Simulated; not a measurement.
**SiAsH3 (singlet): correlated methods under varied settings at a displaced geometry (v2)**

Aim: run SiAsH3 (singlet) at one geometry under a spread of methods and options, and see what each costs and gives.

Method: the settings change from run to run; program: unnamed code, Gaussian basis.

17 further runs of the same task are left out: 7 that didn't finish, 10 set aside as unsound or not needed.

## Step 1: The system

The geometry is a PBE0/def2-TZVP stationary point (not a proven minimum) with its atoms shifted at random (size 0.100 Å). No spin-orbit coupling is included. The filled d shell of As may be among the frozen orbitals whatever the setting's name suggests; the logs give the count.

5 atoms, charge 0, spin multiplicity 1.

Atoms are counted from 1 here; the program's logs count them from 0.

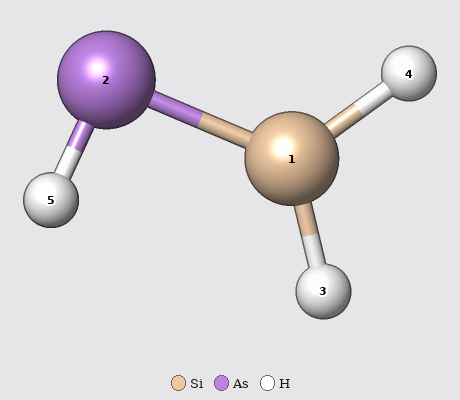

The structure; silicon light orange, arsenic purple, hydrogen white; atoms are numbered from 1 in the order of the file.

As a file:

```mol
AsH3Si
  3D, bonds by distance, orders not assigned

  5  4  0  0  0  0  0  0  0  0999 V2000
    0.1184    0.0138    1.5271 Si  0  0
   -0.0465   -0.0225   -0.6269 As  0  0
    0.0302    1.1982    2.3908 H   0  0
    0.1133   -1.3066    2.3608 H   0  0
    0.0102    1.3976   -0.7061 H   0  0
  1  2  8  0
  1  3  8  0
  1  4  8  0
  2  5  8  0
M  END
```

## Step 2: MP2 on UHF/def2-SVP

in.yaml

```yaml
crystal:
  periodic: [false, false, false]
  atoms:
    - {symbol: Si, position_ang: [0.118417, 0.013810, 1.527140]}
    - {symbol: As, position_ang: [-0.046457, -0.022522, -0.626898]}
    - {symbol: H, position_ang: [0.030163, 1.198181, 2.390842]}
    - {symbol: H, position_ang: [0.113272, -1.306564, 2.360819]}
    - {symbol: H, position_ang: [0.010213, 1.397646, -0.706095]}
basis:
  gaussian: {orbitals: def2-SVP, point_charges: [{charge: -0.50, position_ang: [2.651, 0.157, 0.391]}]}
magnetization: {spin_polarized: true, initial_magnetization: 0}
correlation: {method: mp2, electrons: valence}
scf: {lower_state_search: off}
output: {forces: true}
```

The run is started by

```bash
dft run in.yaml --threads 1 --pin off --events-out ev --progress --plain --max-ram 2393MiB
```

Log, cut to the lines that bear on the results:

```text
Functional definition: HF
  name "HF"
  cite "Fock, Z. Phys. 61, 126 (1930) doi:10.1007/BF01340294"
  parent pbe
[...]
638 factors; integrals over basis functions are off by at most 1.3e-3 eV
[...]
mean field -68694.41173372 eV, -2524.4730684696 hartree, gradient 5.1e-6 eV, S^2 0.421195; 1 other end points of the search recorded, 0 dependent functions left out
14 core orbitals not correlated: weight in the atoms' cores, before any rotation towards them, 1.000 or more for the frozen orbitals, at most 0.000 for the correlated occupied ones
reference -68694.41173372 eV, -2524.4730684696 hartree; 11, 11 occupied and 40, 40 virtual orbitals, 638 factors
second order -8.63363507 eV of doubles, -0.00000000 eV of singles
[...]
Total energy: -68703.04536879 eV, -2524.7903487064 hartree
Atom 0 at     0.118417     0.013810     1.527140 Å, force     0.006298    -1.244836    -0.591512 eV/Å
Atom 1 at    -0.046457    -0.022522    -0.626898 Å, force    -0.167949    -2.215188     0.702130 eV/Å
Atom 2 at     0.030163     1.198181     2.390842 Å, force     0.196211     0.103390     0.241023 eV/Å
Atom 3 at     0.113272    -1.306564     2.360819 Å, force     0.034399     1.214460    -0.636145 eV/Å
Atom 4 at     0.010213     1.397646    -0.706095 Å, force     0.045089     2.096327    -0.000766 eV/Å
Dipole moment:     0.339130     0.142146     0.405051 e Å
Checks for a lower state left out: starts, cluster_reference, orbital_swaps, neighbouring_geometries, increment
```

Run time: 2.3 s. Hardware: 1 thread of Arm Neoverse V2, shared host.

From the report: ⟨S²⟩ of the determinant 0.421 (pure singlet: 0.00).

## Step 3: CCSD(T)/def2-SVP

Edit in.yaml of step 2 so:

```diff
@@ -9,6 +9,5 @@
 basis:
-  gaussian: {orbitals: def2-SVP, point_charges: [{charge: -0.50, position_ang: [2.651, 0.157, 0.391]}]}
+  gaussian: {orbitals: def2-SVP}
 magnetization: {spin_polarized: true, initial_magnetization: 0}
-correlation: {method: mp2, electrons: valence}
-scf: {lower_state_search: off}
-output: {forces: true}
+hamiltonian: {xc: {name: PBE}}
+correlation: {method: ccsd_t, electrons: outside_noble_gas}
```

The command is unchanged.

Log, cut to the lines that bear on the results:

```text
Functional definition: PBE
  name "PBE"
  cite "Perdew, Burke & Ernzerhof, Phys. Rev. Lett. 77, 3865 (1996) doi:10.1103/PhysRevLett.77.3865"
  parent pbe
[...]
638 factors; integrals over basis functions are off by at most 1.3e-3 eV
[...]
mean field -68743.40380030 eV, -2526.2734937083 hartree, gradient 1.2e-6 eV, S^2 0.000000; 2 other end points of the search recorded, 0 dependent functions left out
19 core orbitals not correlated: weight in the atoms' cores, before any rotation towards them, 0.999 or more for the frozen orbitals, at most 0.000 for the correlated occupied ones
reference -68693.43998679 eV, -2524.4373574287 hartree; 6, 6 occupied and 40, 40 virtual orbitals, 638 factors
second order -6.03903403 eV of doubles, -0.34491985 eV of singles
cycle   1  -6.75722465 eV  change   -3.8e-1 eV  update   7.8e-2
[...]
cycle  10  -7.04980489 eV  change   -1.5e-6 eV  update   7.1e-6
perturbative correction -0.29587064 eV, -0.0108730454 hartree
Total energy: -68700.78566232 eV, -2524.7073060251 hartree
```

Wall time 3.1 s (1 thread of Arm Neoverse V2, shared host).

From the report: ⟨S²⟩ of the determinant 0.000 (pure singlet: 0.00); correlation -7.3457 eV; T1 0.019; largest double amplitude 0.16. The orbitals are Kohn-Sham ones, so correlation energy and T1 don't compare with those on Hartree-Fock orbitals.

## Step 4: BCCD(T) on UHF/STO-3G

Edit in.yaml of step 3 so:

```diff
@@ -9,5 +9,5 @@
 basis:
-  gaussian: {orbitals: def2-SVP}
+  gaussian: {orbitals: STO-3G}
 magnetization: {spin_polarized: true, initial_magnetization: 0}
-hamiltonian: {xc: {name: PBE}}
-correlation: {method: ccsd_t, electrons: outside_noble_gas}
+correlation: {method: bccd_t, electrons: outside_noble_gas}
+scf: {lower_state_search: light}
```

Same command.

Log, cut to the lines that bear on the results:

```text
Functional definition: HF
  name "HF"
  cite "Fock, Z. Phys. 61, 126 (1930) doi:10.1007/BF01340294"
  parent pbe
[...]
308 factors; integrals over basis functions are off by at most 2.5e-5 eV
[...]
mean field -67935.23605622 eV, -2496.5738769092 hartree, gradient 2.2e-6 eV, S^2 0.610230; 5 other end points of the search recorded, 0 dependent functions left out
19 core orbitals not correlated: weight in the atoms' cores, before any rotation towards them, 0.989 or more for the frozen orbitals, at most 0.003 for the correlated occupied ones
reference -67935.23605622 eV, -2496.5738769092 hartree; 6, 6 occupied and 5, 5 virtual orbitals, 308 factors
second order -1.61205558 eV of doubles, -0.00000000 eV of singles
cycle   1  -2.12644772 eV  change   -5.1e-1 eV  update   8.3e-2
[...]
cycle  18  -2.92679876 eV  change    1.2e-6 eV  update   1.8e-6
perturbative correction -0.04910807 eV, -0.0018046882 hartree
Total energy: -67938.21196304 eV, -2496.6832394678 hartree
```

It took 0.75 s on 1 thread of Arm Neoverse V2, shared host.

From the report: ⟨S²⟩ of the determinant 0.610 (pure singlet: 0.00); correlation -2.9759 eV; largest double amplitude 0.27. The determinant is far from a pure spin state, so its energy mixes those of several spin states (harmless only where they are near-degenerate, as at dissociation).

## Step 5: CISD/cc-pVDZ

Edit in.yaml of step 4 so:

```diff
@@ -9,5 +9,6 @@
 basis:
-  gaussian: {orbitals: STO-3G}
-magnetization: {spin_polarized: true, initial_magnetization: 0}
-correlation: {method: bccd_t, electrons: outside_noble_gas}
-scf: {lower_state_search: light}
+  gaussian: {orbitals: cc-pVDZ}
+correlation: {active_space: {ras: {orbitals: [6, 0, 35], electrons: 12, max_holes: 2, max_particles: 2}, fixed_orbitals: true}}
+accuracy: high
+scf: {lower_state_search: off}
+output: {forces: true}
```

Launched as before.

Log, cut to the lines that bear on the results:

```text
Functional definition: HF
  name "HF"
  cite "Fock, Z. Phys. 61, 126 (1930) doi:10.1007/BF01340294"
  parent pbe
[...]
1288 factors; integrals over basis functions are off by at most 4.6e-9 eV
[...]
mean field -68703.46323863 eV, -2524.8057051396 hartree, gradient 2.7e-8 eV, S^2 0.000000; 0 other end points of the search recorded, 0 dependent functions left out
reference -68703.46323863 eV, -2524.8057051396 hartree; 25, 25 occupied and 35, 35 virtual orbitals, 1288 factors
state -68709.42596371 eV, -2525.0248312447 hartree
[...]
Total energy: -68709.42596371 eV, -2525.0248312447 hartree
Atom 0 at     0.118417     0.013810     1.527140 Å, force    -0.194035    -1.255458     0.975058 eV/Å
Atom 1 at    -0.046457    -0.022522    -0.626898 Å, force     0.014492    -2.434799    -0.443209 eV/Å
Atom 2 at     0.030163     1.198181     2.390842 Å, force     0.122153     0.237796     0.206546 eV/Å
Atom 3 at     0.113272    -1.306564     2.360819 Å, force     0.039134     1.075696    -0.665641 eV/Å
Atom 4 at     0.010213     1.397646    -0.706095 Å, force     0.018256     2.376765    -0.072755 eV/Å
Dipole moment:     0.022582     0.120643     0.240950 e Å
Checks for a lower state left out: starts, cluster_reference, orbital_swaps, neighbouring_geometries, increment
```

Wall time 5.5 s (1 thread of Arm Neoverse V2, shared host).

From the report: 62,371 determinants.

## Step 6: CISD/def2-SVP

Edit in.yaml of step 5 so:

```diff
@@ -9,6 +9,4 @@
 basis:
-  gaussian: {orbitals: cc-pVDZ}
-correlation: {active_space: {ras: {orbitals: [6, 0, 35], electrons: 12, max_holes: 2, max_particles: 2}, fixed_orbitals: true}}
-accuracy: high
-scf: {lower_state_search: off}
+  gaussian: {orbitals: def2-SVP}
+correlation: {active_space: {ras: {orbitals: [6, 0, 40], electrons: 12, max_holes: 2, max_particles: 2}, fixed_orbitals: true}}
 output: {forces: true}
```

Same command.

Log, cut to the lines that bear on the results:

```text
Functional definition: HF
  name "HF"
  cite "Fock, Z. Phys. 61, 126 (1930) doi:10.1007/BF01340294"
  parent pbe
[...]
638 factors; integrals over basis functions are off by at most 1.3e-3 eV
[...]
mean field -68694.20695469 eV, -2524.4655429792 hartree, gradient 1.7e-6 eV, S^2 0.000000; 0 other end points of the search recorded, 0 dependent functions left out
reference -68694.20695469 eV, -2524.4655429792 hartree; 25, 25 occupied and 40, 40 virtual orbitals, 638 factors
state -68700.19411039 eV, -2524.6855668928 hartree
[...]
Total energy: -68700.19411039 eV, -2524.6855668928 hartree
Atom 0 at     0.118417     0.013810     1.527140 Å, force    -0.216479    -1.273863     0.924085 eV/Å
Atom 1 at    -0.046457    -0.022522    -0.626898 Å, force     0.033521    -2.320946    -0.244212 eV/Å
Atom 2 at     0.030163     1.198181     2.390842 Å, force     0.129101     0.131360     0.124248 eV/Å
Atom 3 at     0.113272    -1.306564     2.360819 Å, force     0.039646     1.190507    -0.734444 eV/Å
Atom 4 at     0.010213     1.397646    -0.706095 Å, force     0.014211     2.272943    -0.069677 eV/Å
Dipole moment:     0.023327     0.131314     0.254503 e Å
```

Wall time 3.2 s (1 thread of Arm Neoverse V2, shared host); peak memory 0.26 GiB.

From the report: 81,481 determinants.

## Step 7: CISD/cc-pVDZ

Edit in.yaml of step 6 so:

```diff
@@ -9,4 +9,5 @@
 basis:
-  gaussian: {orbitals: def2-SVP}
-correlation: {active_space: {ras: {orbitals: [6, 0, 40], electrons: 12, max_holes: 2, max_particles: 2}, fixed_orbitals: true}}
+  gaussian: {orbitals: cc-pVDZ}
+correlation: {active_space: {ras: {orbitals: [6, 0, 35], electrons: 12, max_holes: 2, max_particles: 2}, fixed_orbitals: true}}
+accuracy: high
 output: {forces: true}
```

The command is unchanged.

Log, cut to the lines that bear on the results:

```text
Functional definition: HF
  name "HF"
  cite "Fock, Z. Phys. 61, 126 (1930) doi:10.1007/BF01340294"
  parent pbe
[...]
1288 factors; integrals over basis functions are off by at most 4.6e-9 eV
[...]
mean field -68703.46323863 eV, -2524.8057051396 hartree, gradient 2.7e-8 eV, S^2 0.000000; 0 other end points of the search recorded, 0 dependent functions left out
reference -68703.46323863 eV, -2524.8057051396 hartree; 25, 25 occupied and 35, 35 virtual orbitals, 1288 factors
state -68709.42596371 eV, -2525.0248312447 hartree
[...]
Total energy: -68709.42596371 eV, -2525.0248312447 hartree
Atom 0 at     0.118417     0.013810     1.527140 Å, force    -0.194035    -1.255458     0.975058 eV/Å
Atom 1 at    -0.046457    -0.022522    -0.626898 Å, force     0.014492    -2.434799    -0.443209 eV/Å
Atom 2 at     0.030163     1.198181     2.390842 Å, force     0.122153     0.237796     0.206546 eV/Å
Atom 3 at     0.113272    -1.306564     2.360819 Å, force     0.039134     1.075696    -0.665641 eV/Å
Atom 4 at     0.010213     1.397646    -0.706095 Å, force     0.018256     2.376765    -0.072755 eV/Å
Dipole moment:     0.022582     0.120643     0.240950 e Å
```

Wall time 5.5 s (1 thread of Arm Neoverse V2, shared host).

From the report: 62,371 determinants.

## Step 8: CASCI(4,4)/STO-3G

Edit in.yaml of step 7 so:

```diff
@@ -9,5 +9,3 @@
 basis:
-  gaussian: {orbitals: cc-pVDZ}
-correlation: {active_space: {ras: {orbitals: [6, 0, 35], electrons: 12, max_holes: 2, max_particles: 2}, fixed_orbitals: true}}
-accuracy: high
-output: {forces: true}
+  gaussian: {orbitals: STO-3G, fitting: {mean_field: def2-universal-jkfit}}
+correlation: {active_space: {window: {electrons: 4, orbitals: 4}, fixed_orbitals: true, states: [{multiplicity: 1, weights: [1, 0.5, 1]}]}}
```

The command is unchanged.

Log:

```text
Functional definition: HF
  name "HF"
  cite "Fock, Z. Phys. 61, 126 (1930) doi:10.1007/BF01340294"
  parent pbe
  exchange = exact_x
  correlation = 0
448 factors; integrals over basis functions are off by at most 1.7e-2 eV
mean field evaluation 1: about -67932.8939 eV, gradient 1.9e1 eV
mean field evaluation 2: about -67934.2548 eV, gradient 1.2e1 eV
mean field evaluation 4: about -67934.8606 eV, gradient 2.3e-1 eV
mean field -67934.86139290 eV, -2496.5601082861 hartree, gradient 1.3e-6 eV, S^2 0.000000; 0 other end points of the search recorded, 0 dependent functions left out
reference -67934.86139290 eV, -2496.5601082861 hartree; 25, 25 occupied and 5, 5 virtual orbitals, 448 factors
state -67935.95459366 eV, -2496.6002826731 hartree
state -67930.73829308 eV, -2496.4085871626 hartree
state -67929.63745955 eV, -2496.3681322764 hartree
Total energy: -67932.38447990 eV, -2496.4690834123 hartree
```

Wall time 0.12 s (1 thread of Arm Neoverse V2, shared host).

From the report: 36 determinants; active occupations (of the averaged states) 1.75, 1.62, 0.59, 0.05.

## Step 9: CCSD on RHF/6-31G

Edit in.yaml of step 8 so:

```diff
@@ -9,3 +9,6 @@
 basis:
-  gaussian: {orbitals: STO-3G, fitting: {mean_field: def2-universal-jkfit}}
-correlation: {active_space: {window: {electrons: 4, orbitals: 4}, fixed_orbitals: true, states: [{multiplicity: 1, weights: [1, 0.5, 1]}]}}
+  gaussian: {orbitals: 6-31G, point_charges: [{charge: 1.00, position_ang: [4.235, -0.218, -0.996]}]}
+magnetization: {spin_polarized: false}
+correlation: {method: ccsd, electrons: outside_noble_gas}
+accuracy: high
+output: {forces: true}
```

The command is unchanged.

Log, cut to the lines that bear on the results:

```text
Functional definition: HF
  name "HF"
  cite "Fock, Z. Phys. 61, 126 (1930) doi:10.1007/BF01340294"
  parent pbe
[...]
903 factors; integrals over basis functions are off by at most 5.0e-9 eV
[...]
mean field -68693.14239654 eV, -2524.4264211886 hartree, gradient 4.4e-8 eV, S^2 0.000000; 0 other end points of the search recorded, 0 dependent functions left out; unrestricted orbitals would lower it
19 core orbitals not correlated: weight in the atoms' cores, before any rotation towards them, 0.999 or more for the frozen orbitals, at most 0.000 for the correlated occupied ones
reference -68693.14239654 eV, -2524.4264211886 hartree; 6, 6 occupied and 23, 23 virtual orbitals, 903 factors
second order -3.12797902 eV of doubles, -0.00000000 eV of singles
cycle   1  -3.62091119 eV  change   -4.9e-1 eV  update   8.3e-2
[...]
cycle  20  -3.92886954 eV  change  -4.2e-11 eV  update   1.5e-9
[...]
Total energy: -68697.07126608 eV, -2524.5708044811 hartree
Atom 0 at     0.118417     0.013810     1.527140 Å, force    -0.013691    -1.336727     2.200582 eV/Å
Atom 1 at    -0.046457    -0.022522    -0.626898 Å, force     0.124855    -2.686911    -1.773156 eV/Å
Atom 2 at     0.030163     1.198181     2.390842 Å, force     0.012543     0.675549     0.370062 eV/Å
Atom 3 at     0.113272    -1.306564     2.360819 Å, force     0.048742     0.630684    -0.520505 eV/Å
Atom 4 at     0.010213     1.397646    -0.706095 Å, force    -0.014734     2.746748    -0.258292 eV/Å
Dipole moment:    -0.215605     0.197524     0.372980 e Å
```

It took 2.7 s on 1 thread of Arm Neoverse V2, shared host.

From the report: correlation -3.9289 eV; T1 0.021; largest double amplitude 0.18.

## Step 10: CISD/6-31G*

Edit in.yaml of step 9 so:

```diff
@@ -9,6 +9,4 @@
 basis:
-  gaussian: {orbitals: 6-31G, point_charges: [{charge: 1.00, position_ang: [4.235, -0.218, -0.996]}]}
-magnetization: {spin_polarized: false}
-correlation: {method: ccsd, electrons: outside_noble_gas}
-accuracy: high
+  gaussian: {orbitals: "6-31G*"}
+correlation: {active_space: {ras: {orbitals: [6, 0, 35], electrons: 12, max_holes: 2, max_particles: 2}, fixed_orbitals: true}}
 output: {forces: true}
```

Launched as before.

Log, cut to the lines that bear on the results:

```text
Functional definition: HF
  name "HF"
  cite "Fock, Z. Phys. 61, 126 (1930) doi:10.1007/BF01340294"
  parent pbe
[...]
592 factors; integrals over basis functions are off by at most 9.1e-4 eV
[...]
mean field -68695.74009834 eV, -2524.5218849690 hartree, gradient 2.6e-6 eV, S^2 0.000000; 0 other end points of the search recorded, 0 dependent functions left out
reference -68695.74009834 eV, -2524.5218849690 hartree; 25, 25 occupied and 35, 35 virtual orbitals, 592 factors
state -68701.02690210 eV, -2524.7161714238 hartree
[...]
Total energy: -68701.02690210 eV, -2524.7161714238 hartree
Atom 0 at     0.118417     0.013810     1.527140 Å, force    -0.181445    -1.334480     0.955049 eV/Å
Atom 1 at    -0.046457    -0.022522    -0.626898 Å, force     0.007746    -2.606809    -0.331633 eV/Å
Atom 2 at     0.030163     1.198181     2.390842 Å, force     0.113162     0.258177     0.181654 eV/Å
Atom 3 at     0.113272    -1.306564     2.360819 Å, force     0.035411     1.099155    -0.691811 eV/Å
Atom 4 at     0.010213     1.397646    -0.706095 Å, force     0.025127     2.583957    -0.113260 eV/Å
Dipole moment:     0.023444     0.161504     0.281577 e Å
```

Wall time 2.4 s (1 thread of Arm Neoverse V2, shared host).

From the report: 62,371 determinants.

## Step 11: The runs in one table

| level | correlated | functions | energy (eV) | time |
| --- | --- | --- | --- | --- |
| MP2 on UHF/def2-SVP (beside a point charge) | valence | 65 | -68703.0454 | 2.3 s |
| CCSD(T)/def2-SVP (on PBE orbitals) | outside noble gas | 65 | -68700.7857 | 3.1 s |
| BCCD(T) on UHF/STO-3G | outside noble gas | 30 | -67938.2120 | 0.75 s |
| CISD/cc-pVDZ | outside noble gas | 60 | -68709.4260 | 5.5 s |
| CISD/def2-SVP | outside noble gas | 65 | -68700.1941 | 3.2 s |
| CISD/cc-pVDZ | outside noble gas | 60 | -68709.4260 | 5.5 s |
| CASCI(4,4)/STO-3G (mean of several states) |  | 30 | -67932.3845 | 0.12 s |
| CCSD on RHF/6-31G (beside a point charge) | outside noble gas | 48 | -68697.0713 | 2.7 s |
| CISD/6-31G* | outside noble gas | 60 | -68701.0269 | 2.4 s |

## Step 12: Summary of results

```
quantity                                               value
    runs                                                   9
quickest  CASCI(4,4)/STO-3G (mean of several states), 0.12 s
 slowest                                 CISD/cc-pVDZ, 5.5 s
```

**Reading.** Total energies in different bases, with other cores or another treatment of relativity can't be set against each other. CISD/cc-pVDZ took 46 times as long as CASCI(4,4)/STO-3G (mean of several states); the jobs differ in more than the method.
